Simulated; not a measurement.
# SiO₂: infrared lines

SiO₂ in the trigonal space group P3₂21, a = 4.917 Å and c = 5.423 Å. Zone-centre modes computed with PBE+D3(BJ) by linear response (a plane-wave cutoff of 420 eV and 6 × 6 × 4 k-points), at the computed lattice constants. Each line is drawn with a width of 8 cm⁻¹, chosen for the plot; the lines are those of transverse modes, and the longitudinal ones of polar modes lie higher.

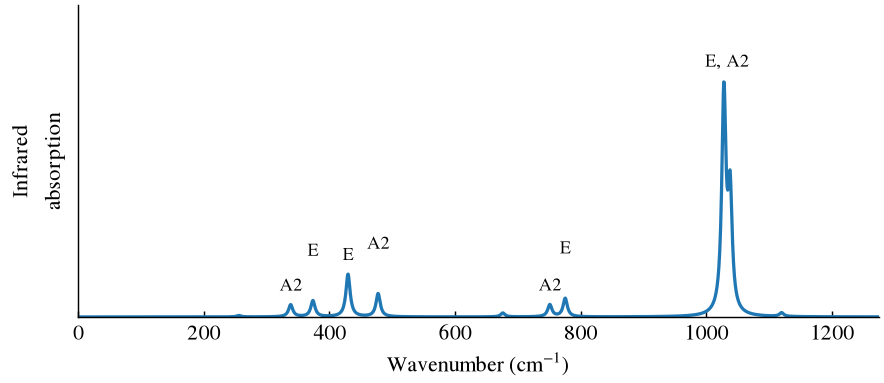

The primitive cell has nine atoms, so there are 24 optical modes at the zone centre; they fall on 16 frequencies. In the infrared spectrum the E mode at 1028.2 cm⁻¹ is the strongest.

| frequency (cm⁻¹) | modes | symmetry | infrared (strongest = 100) |
| --- | --- | --- | --- |
| 127.9 | 2 | E | 0 |
| 218.4 | 1 | A1 | 0 |
| 256.0 | 2 | E | 0.6 |
| 336.4 | 1 | A1 | 0 |
| 338.5 | 1 | A2 | 5.5 |
| 373.9 | 2 | E | 7.3 |
| 429.8 | 2 | E | 19 |
| 450.2 | 1 | A1 | 0 |
| 477.7 | 1 | A2 | 11 |
| 676.3 | 2 | E | 1.8 |
| 751.1 | 1 | A2 | 5.5 |
| 775.6 | 2 | E | 8.4 |
| 1028.2 | 2 | E | 100 |
| 1038.1 | 1 | A2 | 52 |
| 1046.8 | 1 | A1 | 0 |
| 1120.1 | 2 | E | 1.7 |

Cost of the run (DFPT phonons, PBE+D3(BJ), SiO2, 9 atoms, k-mesh 6×6×4, cutoff 420 eV): 34 s of wall time on 8 threads of Intel Xeon at 2.60GHz (Ice Lake), shared host.
